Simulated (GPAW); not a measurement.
# XANES of YCu at the Y L₃ edge

YCu in the cubic space group Pm3̄m, a = 3.458 Å. The nearest neighbours of the Y atom in question are eight Cu at 2.99 Å and six Y at 3.46 Å. GPAW gave the spectrum, with LDA and dipole transitions into the empty bands. One of the 16 atoms of the repeated cell carries a core hole, and the excited electron sits in the lowest empty state. The lines are broadened by a Gaussian of 1.5 eV full width that widens to 3.5 eV at 25 eV.

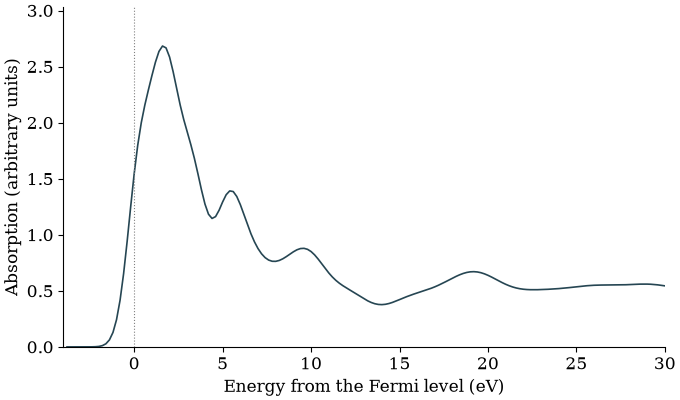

An L₃ edge shows transitions from the 2p level into empty d and, weakly, s states on the absorbing atom. The curve peaks 1.6 eV above the Fermi level; further maxima stand at 5.5 eV, 9.5 eV and 19.2 eV. It climbs through half its greatest height at −0.1 eV. The L₂ edge, which follows at higher energy, isn't included. Only 6.9 Å part a hole from its images, so a larger cell could change the shape somewhat. The structure is taken as given: this run doesn't tell whether it is the form that the compound takes at room conditions.

Unless a measurement is named, the values are calculated.

What the underlying runs cost (GPAW, LDA, YCu, cutoff 430 eV), all on 4 MPI ranks of Arm Neoverse N1, shared host:

| run | atoms | k-mesh | spectrum's k-mesh | empty bands | core hole | wall time |
| --- | --- | --- | --- | --- | --- | --- |
| SCF | 2 | 7×7×7 | – | – | – | 8.8 s |
| core-level spectrum | 16 | 4×4×4 | 4×4×4 | 239 | XCH | 11 min |
